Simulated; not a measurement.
# Y₅Pb₃ seen along its three axes

Y₅Pb₃, hexagonal, space group P6₃/mcm (No. 193), with a = 8.951 Å and c = 6.551 Å. This is the relaxed structure, by PBEsol.

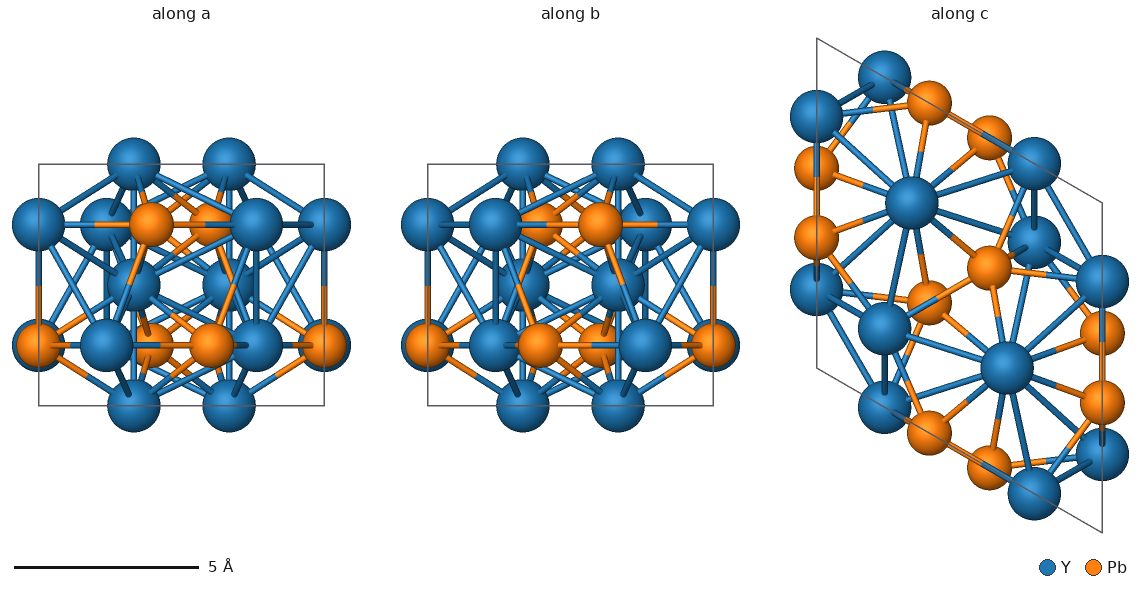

Down c the outline of the cell is a rhombus with angles of 60° and 120°, 8.95 Å on a side. The other two views show the cell's height c = 6.55 Å.

Atoms that lie behind one another merge in such a view: the 26 balls drawn show at 18 places down a, 18 places down b and 22 places down c.

The structure is taken as given: this run doesn't tell whether it is the form that the compound takes at room conditions.

Measured cost: 82 s on 4 threads of Arm Neoverse V2, shared host (cell relaxation, PBEsol, Y5Pb3, 16 atoms, k-mesh 5×5×6, cutoff 420 eV).
